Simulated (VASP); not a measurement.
**Dielectric calculation of Cr2O3 (part 1 of 3)**

Cr2O3 (10 atoms in the cell), computed with Kohn-Sham DFT of a periodic cell, PBE, VASP PAW PBE potentials, recommended, spin-polarised (VASP 6.6.1).

The structure derives from an entry of the Crystallography Open Database.

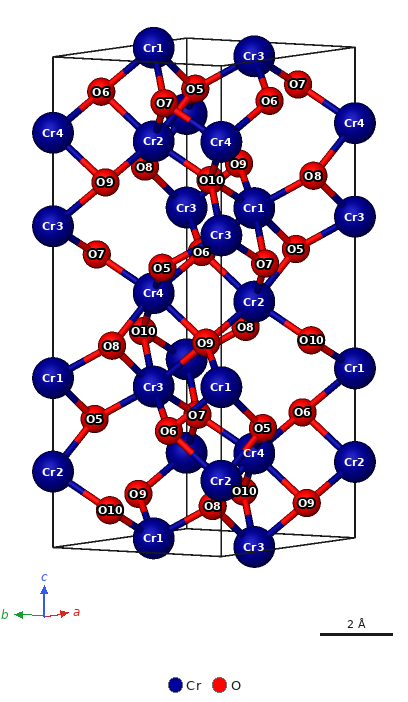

The input geometry (ball-and-stick view of the cell 3 times as large as that of the calculation, set on its symmetry axes, seen at an oblique angle; atoms are numbered from 1 in the order of the input). Near neighbours in the crystal (not all of them lie inside the picture): Cr has 6 O at 1.97 to 2.03 Å; O has 4 Cr at 1.97 to 2.03 Å.

INCAR
```
ALGO = Normal
AMIX = 0.2
AMIX_MAG = 0.8
BMIX = 1E-4
BMIX_MAG = 1E-4
EDIFF = 1E-8
ENCUT = 600
GGA = PE
ISIF = 2
ISMEAR = 1
ISPIN = 2
KPAR = 4
LASPH = True
LCHARG = False
LEPSILON = True
LMAXMIX = 4
LORBIT = 11
LREAL = False
LWAVE = False
MAGMOM = 3 -3 -3 3 0 0 0 0 0 0
NELM = 150
PREC = Accurate
SIGMA = 0.1
```

KPOINTS
```
k-points
0
Gamma
  9 9 9
```

POSCAR
```
Cr2O3                                   
1.0
    2.4702230814      1.4261839588      4.6047066361
   -2.4702230814      1.4261839588      4.6047066361
    0.0000000000     -2.8523679178      4.6047066361
  Cr              O             
     4     6
Direct
     0.3453066318969829    0.3453066318969829    0.3453066318969829
     0.1546933681030170    0.1546933681030170    0.1546933681030170
     0.6546933681030170    0.6546933681030170    0.6546933681030170
     0.8453066318969830    0.8453066318969830    0.8453066318969830
     0.5614627547023129    0.9385372452976871    0.2500000000000000
     0.2500000000000000    0.5614627547023129    0.9385372452976871
     0.9385372452976871    0.2500000000000000    0.5614627547023129
     0.4385372452976870    0.0614627547023130    0.7500000000000000
     0.7500000000000000    0.4385372452976870    0.0614627547023129
     0.0614627547023130    0.7500000000000000    0.4385372452976871
```

Run on 4 threads of Intel Xeon (Granite Rapids), 360 GiB of memory available, shared host.

Launch command:
```bash
cat potpaw_PBE.64/Cr_pv/POTCAR potpaw_PBE.64/O/POTCAR > POTCAR
mpirun -np 4 vasp_std > vasp.out
```

OSZICAR
```
N       E                     dE             d eps       ncg     rms          rms(c)
DAV:   1     0.128349470983E+04    0.12835E+04   -0.50521E+04 17280   0.214E+03
DAV:   2     0.969189942749E+02   -0.11866E+04   -0.11458E+04 17142   0.619E+02
DAV:   3    -0.959113619635E+02   -0.19283E+03   -0.18874E+03 22498   0.217E+02
DAV:   4    -0.105531487632E+03   -0.96201E+01   -0.88809E+01 20208   0.456E+01
DAV:   5    -0.105811979907E+03   -0.28049E+00   -0.27801E+00 20884   0.782E+00    0.438E+01
DAV:   6    -0.882843674265E+02    0.17528E+02   -0.57013E+01 21750   0.474E+01    0.246E+01
DAV:   7    -0.879268961192E+02    0.35747E+00   -0.15422E+01 24364   0.215E+01    0.174E+01
DAV:   8    -0.879494697192E+02   -0.22574E-01   -0.43995E+00 22696   0.163E+01    0.137E+01
DAV:   9    -0.878264461486E+02    0.12302E+00   -0.19656E+00 22666   0.935E+00    0.466E+00
DAV:  10    -0.878030706169E+02    0.23376E-01   -0.29226E-01 23906   0.435E+00    0.891E-01
[... 148 further cycles ...]
RMM:  16    -0.298207528563E+01    0.20203E-04   -0.61898E-06 33562   0.236E-03    0.636E-04
RMM:  17    -0.298206594614E+01    0.93395E-05   -0.85248E-06 33862   0.215E-03    0.661E-04
RMM:  18    -0.298206068499E+01    0.52612E-05   -0.66548E-06 35191   0.205E-03    0.217E-04
RMM:  19    -0.298205892950E+01    0.17555E-05   -0.89966E-06 33296   0.200E-03    0.105E-04
RMM:  20    -0.298205757938E+01    0.13501E-05   -0.56320E-06 32030   0.197E-03    0.126E-04
RMM:  21    -0.298205776845E+01   -0.18907E-06   -0.10624E-05 29297   0.196E-03    0.318E-05
RMM:  22    -0.298205757348E+01    0.19497E-06   -0.58236E-06 28312   0.196E-03    0.369E-05
RMM:  23    -0.298205756220E+01    0.11281E-07   -0.10370E-05 28202   0.196E-03    0.248E-05
RMM:  24    -0.298205729816E+01    0.26404E-06   -0.65433E-06 28425   0.196E-03    0.233E-05
RMM:  25    -0.298205741918E+01   -0.12102E-06   -0.11047E-05 28533   0.196E-03    0.842E-06
```

Parts of OUTCAR
```
AMIX = 0.2
   AMIX_MAG = 0.8
   EDIFF = 1E-8
   ENCUT = 600
   GGA = PE
   ISIF = 2
   ISMEAR = 1
   ISPIN = 2
   LASPH = True
   LEPSILON = True
   LORBIT = 11
   LREAL = False
   NELM = 150
   PREC = Accurate

 ion  position               nearest neighbor table
   1  0.345  0.345  0.345-   9 1.97   8 1.97  10 1.97   7 2.03   6 2.03   5 2.03   2 2.63   3 2.87
                             3 2.87   3 2.87
   2  0.155  0.155  0.155-  10 1.97   8 1.97   9 1.97   6 2.03   7 2.03   5 2.03   1 2.63   4 2.87
                             4 2.87   4 2.87
   3  0.655  0.655  0.655-   6 1.97   5 1.97   7 1.97  10 2.03   9 2.03   8 2.03   4 2.63   1 2.87
                             1 2.87   1 2.87
   4  0.845  0.845  0.845-   7 1.97   5 1.97   6 1.97   9 2.03  10 2.03   8 2.03   3 2.63   2 2.87
                             2 2.87   2 2.87
   5  0.561  0.939  0.250-   3 1.97   4 1.97   1 2.03   2 2.03
   6  0.250  0.561  0.939-   3 1.97   4 1.97   2 2.03   1 2.03
   7  0.939  0.250  0.561-   4 1.97   3 1.97   1 2.03   2 2.03
   8  0.439  0.061  0.750-   1 1.97   2 1.97   3 2.03   4 2.03
   9  0.750  0.439  0.061-   1 1.97   2 1.97   4 2.03   3 2.03
  10  0.061  0.750  0.439-   2 1.97   1 1.97   3 2.03   4 2.03

  LATTYP: Found a trigonal (rhomboedric) cell.
 ALAT       =     5.4165788059
 COS(alpha) =     0.5840393833

  Lattice vectors:

 A1 = (   2.4702230814,   1.4261839588,   4.6047066361)
 A2 = (  -2.4702230814,   1.4261839588,   4.6047066361)
 A3 = (   0.0000000000,  -2.8523679178,   4.6047066361)

Analysis of symmetry for initial positions (statically):
=====================================================================
 Subroutine PRICEL returns:
 Original cell was already a primitive cell.

 Routine SETGRP: Setting up the symmetry group for a
 trigonal (rhombohedral) supercell.

 Subroutine GETGRP returns: Found 12 space group operations
 (whereof  6 operations were pure point group operations)
 out of a pool of 12 trial point group operations.

The static configuration has the point symmetry S_6 .
 The point group associated with its full space group is D_3d.

Analysis of symmetry for dynamics (positions and initial velocities):
=====================================================================
 Subroutine PRICEL returns:
 Original cell was already a primitive cell.

 Routine SETGRP: Setting up the symmetry group for a
 trigonal (rhombohedral) supercell.

 Subroutine GETGRP returns: Found 12 space group operations
 (whereof  6 operations were pure point group operations)
 out of a pool of 12 trial point group operations.

The dynamic configuration has the point symmetry S_6 .
 The point group associated with its full space group is D_3d.

Analysis of structural, dynamic, and magnetic symmetry:
=====================================================================
 Subroutine PRICEL returns:
 Original cell was already a primitive cell.

 Routine SETGRP: Setting up the symmetry group for a
 trigonal (rhombohedral) supercell.

 Subroutine GETGRP returns: Found 12 space group operations
 (whereof  6 operations were pure point group operations)
 out of a pool of 12 trial point group operations.

The overall configuration has the point symmetry S_6 .
 The point group associated with its full space group is D_3d.

 Subroutine INISYM returns: Found 12 space group operations
 (whereof  6 operations are pure point group operations),
 and found     1 'primitive' translations

----------------------------------------------------------------------------------------

                                     Primitive cell

  volume of cell :      97.3341

  direct lattice vectors                    reciprocal lattice vectors
     2.470223081  1.426183959  4.604706636     0.202410869  0.116861970  0.072389700
    -2.470223081  1.426183959  4.604706636    -0.202410869  0.116861970  0.072389700
     0.000000000 -2.852367918  4.604706636     0.000000000 -0.233723940  0.072389700

  length of vectors
     5.416578806  5.416578806  5.416578804     0.244677642  0.244677642  0.244677642

  position of ions in fractional coordinates (direct lattice)
     0.345306632  0.345306632  0.345306632
     0.154693368  0.154693368  0.154693368
     0.654693368  0.654693368  0.654693368
     0.845306632  0.845306632  0.845306632
     0.561462755  0.938537245  0.250000000
     0.250000000  0.561462755  0.938537245
     0.938537245  0.250000000  0.561462755
     0.438537245  0.061462755  0.750000000
     0.750000000  0.438537245  0.061462755
     0.061462755  0.750000000  0.438537245

  ion indices of the primitive-cell ions
   primitive index   ion index
                 1           1
                 2           2
                 3           3
                 4           4
                 5           5
                 6           6
                 7           7
                 8           8
                 9           9
                10          10

----------------------------------------------------------------------------------------

 KPOINTS: k-points

Automatic generation of k-mesh.
 Grid dimensions read from file:
 generate k-points for:    9    9    9

 Generating k-lattice:

  Cartesian coordinates                     Fractional coordinates (reciprocal lattice)
     0.022490097  0.012984663  0.008043300     0.111111111 -0.000000000  0.000000000
    -0.022490097  0.012984663  0.008043300    -0.000000000  0.111111111  0.000000000
     0.000000000 -0.025969327  0.008043300     0.000000000  0.000000000  0.111111111

  Length of vectors
     0.027186405  0.027186405  0.027186405

  Shift w.r.t. Gamma in fractional coordinates (k-lattice)
     0.000000000  0.000000000  0.000000000

 Subroutine IBZKPT returns following result:
 ===========================================

 Found     85 irreducible k-points:

 Following reciprocal coordinates:
            Coordinates               Weight
  0.000000  0.000000  0.000000      1.000000
  0.111111 -0.000000  0.000000      6.000000
  0.222222  0.000000  0.000000      6.000000
  0.333333 -0.000000 -0.000000      6.000000
  0.444444  0.000000  0.000000      6.000000
  0.111111  0.111111  0.000000      6.000000
  0.222222  0.111111 -0.000000     12.000000
  0.333333  0.111111  0.000000     12.000000
  0.444444  0.111111  0.000000     12.000000
 -0.444444  0.111111 -0.000000     12.000000
 -0.333333  0.111111  0.000000     12.000000
 -0.222222  0.111111  0.000000     12.000000
 -0.111111  0.111111  0.000000      6.000000
  0.222222  0.222222  0.000000      6.000000
  0.333333  0.222222  0.000000     12.000000
  0.444444  0.222222  0.000000     12.000000
 -0.444444  0.222222  0.000000     12.000000
 -0.333333  0.222222  0.000000     12.000000
 -0.222222  0.222222  0.000000      6.000000
  0.333333  0.333333  0.000000      6.000000
  0.444444  0.333333  0.000000     12.000000
 -0.444444  0.333333  0.000000     12.000000
 -0.333333  0.333333  0.000000      6.000000
  0.444444  0.444444  0.000000      6.000000
 [... further k-points ...]
   k-points           NKPTS =     85   k-points in BZ     NKDIM =     85   number of bands    NBANDS=     50
   number of dos      NEDOS =    301   number of ions     NIONS =     10
   total plane-waves  NPLWV = 110592
   dimension x,y,z NGX =    48 NGY =   48 NGZ =   48
   dimension x,y,z NGXF=    96 NGYF=   96 NGZF=   96
   ions per type =               4   6
   NGX,Y,Z   is equivalent  to a cutoff of  14.73, 14.73, 14.73 a.u.
   NGXF,Y,Z  is equivalent  to a cutoff of  29.46, 29.46, 29.46 a.u.
 SYSTEM =  unknown system
   PREC   = accura    normal or accurate (medium, high low for compatibility)
   ISTART =      0    job   : 0-new  1-cont  2-samecut
   ICHARG =      2    charge: 1-file 2-atom 10-const
   ISPIN  =      2    spin polarized calculation?
   LNONCOLLINEAR =      F non collinear calculations
   LSORBIT =      F    spin-orbit coupling
   LASPH  =      T    aspherical Exc in radial PAW
   ENCUT  =  600.0 eV  44.10 Ry    6.64 a.u.  10.82 10.82 10.82*2*pi/ulx,y,z
   NELM   =    150;   NELMIN=  2; NELMDL= -5     # of ELM steps
   EDIFF  = 0.1E-07   stopping-criterion for ELM
   LREAL  =      F    real-space projection
   EDIFFG = 0.1E-06   stopping-criterion for IOM
   NSW    =      0    number of steps for IOM
   IBRION =     -1    ionic relax: 0-MD 1-quasi-New 2-CG
   NFREE  =      0    steps in history (QN), initial steepest desc. (CG)
   ISIF   =      2    stress and relaxation
   ISYM   =      2    0-nonsym 1-usesym 2-fastsym
   POTIM  = 0.5000    time-step for ionic-motion
   TEBEG  =    0.0;   TEEND  =   0.0 temperature during run
   PSTRESS=    0.0 pullay stress
   NELECT =      84.0000    total number of electrons
   NUPDOWN=      -1.0000    fix difference up-down
   EMIN   =  10.00;   EMAX   =-10.00  energy-range for DOS
   EFERMI =   0.00;   METHOD = LEGACY
   ISMEAR =     1;   SIGMA  =   0.10  broadening in eV -4-tet -1-fermi 0-gaus
   EFERMI_NEDOS =   21; number of points for ismear=-14 and -15
   IALGO  =     38    algorithm
   IMIX   =      4    mixing-type and parameters
     AMIX     =   0.20;   BMIX     =  0.00
     AMIX_MAG =   0.80;   BMIX_MAG =  0.00
  volume/ion in A,a.u.               =       9.73        65.68
  Fermi-wavevector in a.u.,A,eV,Ry     =   1.558642  2.945406 33.053501  2.429364
  Thomas-Fermi vector in A             =   2.662116
   LORBIT       =     11    0 simple, 1 ext, 2 COOP (PROOUT), +10 PAW based schemes
   GGA     = PE    functional components
   LHFCALC =     F    Hartree Fock is set to
   AEXX    =    0.0000 exact exchange contribution
   IVDW    =     0    specifies the selected vdW correction
   LEPSILON=     T    determine dielectric tensor
   LRPA    =     F    only Hartree local field effects (RPA)
 spin polarized calculation
 Methfessel and Paxton  Order N= 1 SIGMA  =   0.10
  energy-cutoff  :      600.00
  volume of cell :       97.33
 maximum number of plane-waves:      3262
 NGX is ok and might be reduce to    48
   NGX = 21   NGY = 21   NGZ = 21

--------------------------------------- Ionic step        1  -------------------------------------------

 number of electron      84.0000002 magnetization      -0.0000000

 number of electron      84.0000002 magnetization       0.0000000

 E-fermi :   6.7049     XC(G=0): -12.0522     alpha+bet :-13.9778

 val. band max:        6.6747365818   @ k =  -0.2222   0.2222   0.0000
 cond. band min:       8.2639429899   @ k =   0.3333   0.3333   0.0000
 fundamental gap:      1.5892064081
 Fermi energy:         6.7049479884

 spin component 1
```

Cost: the VASP run behind this (10 atoms in its input) took 82 min (wall time) on 4 MPI ranks of Intel Xeon 6975P-C (Granite Rapids). The machine was shared, so the time is rough.
